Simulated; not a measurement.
**Ir: 5 runs along one coordinate**

System: Ir (Fm-3m, 1 atom in the cell).
Method: Kohn-Sham DFT of a periodic cell, PBE, built-in PAW, no spin polarisation.

The 5 runs differ only in the geometry, by a strain of the cell at fixed fractional positions. Against run 3, the strain is εxy = η. The structure derives from an entry of the Crystallography Open Database.

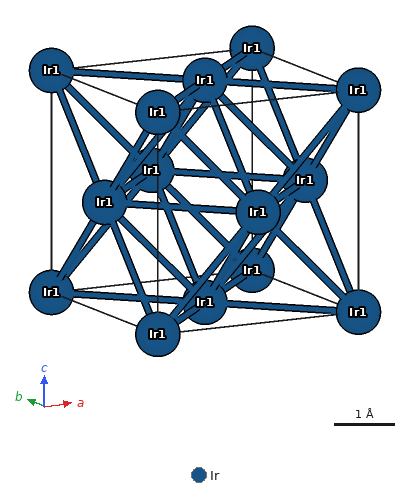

Figure 1. The structure of run 3 (ball-and-stick view of the cell 4 times as large as that of the calculation, set on its symmetry axes, seen slightly off an axis; atoms are numbered from 1 in the order of the input). An atom can appear more than once, as a periodic image.

## Input of run 3
```yaml
crystal:
  lattice:
    - [0.0, 1.9156, 1.9156]
    - [1.9156, 0.0, 1.9156]
    - [1.9156, 1.9156, 0.0]
  atoms:
    - { symbol: Ir, position: [0.0, 0.0, 0.0] }
hamiltonian:
  xc: pbe
  pseudopotentials: { kind: paw }
kpoints:
  mp_grid: { grid: [10, 10, 10] }
scf:
  occupations: { method: fermi_dirac, width: 0.05 }
output:
  forces: true
  stress: true
  eigenvalues: true
```

Command:
```bash
dft run input.yaml --threads 2 --pin off --max-ram 5632MiB --backend cpu --events-out ev --progress --plain --runs-dir out
```

Lattice vectors (Å) and fractional positions of run 3:
```
   0.000000    1.915600    1.915600
   1.915600    0.000000    1.915600
   1.915600    1.915600    0.000000
Ir  0.000000  0.000000  0.000000
```

Run 4 differs from it as follows:
```diff
-    - [0.0, 1.9156, 1.9156]
-    - [1.9156, 0.0, 1.9156]
-    - [1.9156, 1.9156, 0.0]
+    - [0.019156, 1.9156, 1.9156]
+    - [1.9156, 0.019156, 1.9156]
+    - [1.934756, 1.934756, 0.0]
```

## Results, with one run withheld

| run | strain parameter η (%) | free energy per atom, from the lowest run given (meV) | pressure (GPa) |
| --- | --- | --- | --- |
| 1 | −1.0000 | 5.15 | 11.85 |
| 2 | −0.5000 | 1.28 | 11.69 |
| 3 | 0.0000 | 0.00 | 11.64 |
| 4 | 1.0000 | ? | ? |
| 5 | 2.0000 | 20.71 | 12.46 |

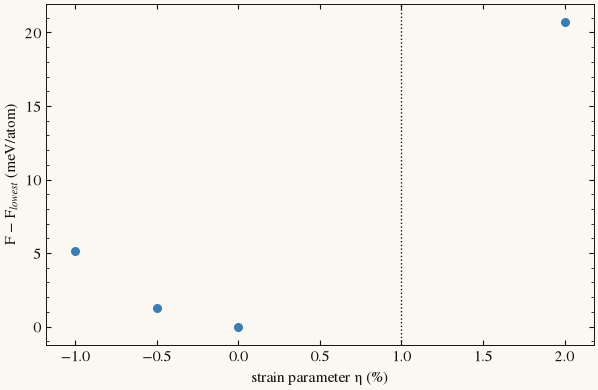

Figure 2. Free energy per atom of the runs given; the dotted line marks run 4.

What should run 4 give?

A quadratic polynomial in the coordinate, fitted to the 4 runs given, misses them by under 0.01 meV per atom. With x = η − 0.1250, it reads F = 0.081882 + 1.3104 x + 5.1687 x² (meV per atom). At run 4 it gives 5.19 meV per atom, and the run itself gives 5.15. The fit has its minimum at η = −0.0018 %.

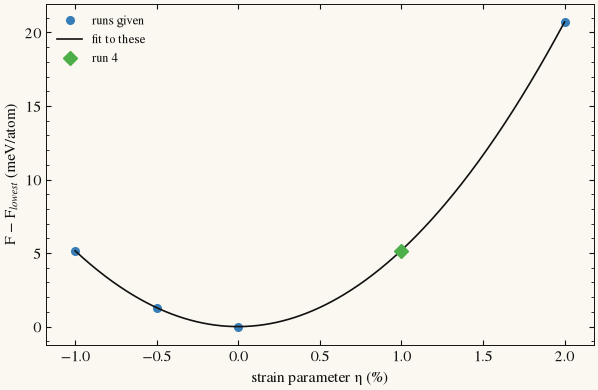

Figure 3. The fit and the withheld run.

## Output, shortened to warnings, some set-up lines, iterations and results (run 4)
```
Basis set: ecut = 420 eV, 283 PW (Γ), exchange–correlation on 40×40×40 points (8 copies of the dense FFT grid, shifted against one another)
Symmetry: 8 space group operations
k-points: 171 of 1000
Initial density: superposition of atomic densities (neutral atoms: chi_scale 0, normalization atom), corrected by the library's trained network
[...]
SCF iter   1: F=—  HF=-11935.296907 eV  |F-HF|=—  |Δ(HF+E_count)|=         —  Δρ=5.05e-3  dr2=5.03e-4  ethr=1.77e-3  ⟨swp⟩=5.2  Hψ=11380  notcnv=0
SCF iter   2: F=—  HF=-11935.297478 eV  |F-HF|=—  |Δ(HF+E_count)|=   5.71e-4  Δρ=2.48e-3  dr2=1.18e-4  ethr=2.96e-6  ⟨swp⟩=2.0  Hψ=4246  notcnv=0
SCF iter   3: F=—  HF=-11935.297762 eV  |F-HF|=—  |Δ(HF+E_count)|=   2.84e-4  Δρ=5.05e-4  dr2=2.70e-5  ethr=6.96e-7  ⟨swp⟩=2.0  Hψ=2995  notcnv=0
SCF iter   4: F=—  HF=-11935.297753 eV  |F-HF|=—  |Δ(HF+E_count)|=   8.89e-6  Δρ=1.02e-4  dr2=8.53e-7  ethr=1.59e-7  ⟨swp⟩=2.3  Hψ=3070  notcnv=0
SCF iter   5: F=-11935.297753 eV  HF=-11935.297753 eV  |F-HF|=5.97e-9  |Δ(HF+E_count)|=   1.25e-9  Δρ=1.90e-5  dr2=1.20e-8  ethr=5.02e-9  ⟨swp⟩=2.1  Hψ=2925  notcnv=0
SCF iter   6: F=-11935.297753 eV  HF=-11935.297753 eV  |F-HF|=1.40e-10  |Δ(HF+E_count)|=   7.07e-9  Δρ=1.58e-6  dr2=2.45e-10  ethr=7.05e-11  ⟨swp⟩=2.1  Hψ=6934  notcnv=0
SCF 1 converged in 6 iterations: F = -11935.297753 eV  dr2 = 2.45e-10
SCF converged after 6 iterations
Free energy (F): -11935.297753 eV
Harris-Foulkes:  -11935.297753 eV  (|F-HF|=1.40e-10)
Internal energy: -11935.289028 eV  (E = F + TS)
E sigma→0 (E₀):  -11935.293390 eV
Entropy (-TS):   -0.008726 eV (-8.726 meV/atom)
Fermi energy:    26.104691 eV
--- Per-component energies (eV) ---
  E_band       = -79.369916
  E_kinetic    = 623.869099
  E_local      = -1056.504732  (includes V_loc(G=0)·N_el)
  E_nonlocal   = 72.619199
  E_hartree    = 406.620972
  E_xc         = -268.382693
  E_vxc        = -300.661991  (∫ρ·V_xc dr)
  E_paw        = -9223.463591  (= ΣΔE_a)
  E_vpaw       = -231.934021  (= ΣTr[D̂ρ^β])
  E_aug_tail   = 0.000054  (compensation charges beyond the density's cutoff)
  E_ewald      = -2490.047335
  E_smearing   = -0.008726  (= −TS)
  E_closure    = 0.000000  (closes the sum)
  Σ components = -11935.297753   (vs F -11935.297753, Δ=0.00e0)
--- Forces (eV/Å), atoms counted from 1 ---
  atom   1  Ir     0.00000000     0.00000000     0.00000000
  max |Σ_I F_I| component: 6.16e-33 eV/Å
--- Stress (GPa, compression-positive) ---
       11.985210      -5.765928       0.000000
       -5.765928      11.985210      -0.000000
        0.000000      -0.000000      11.568344
  P = ⅓ Tr σ = 11.8463 GPa (118.463 kbar)
```

Notes: Spin–orbit coupling is left out, which matters for Ir.

Cost: 5 timed runs behind this (PBE single point) took 0.38 to 0.95 s of wall time each (median 0.84 s), on 2 threads of Arm Neoverse V2. The hosts were shared with other jobs. The program was a development build.
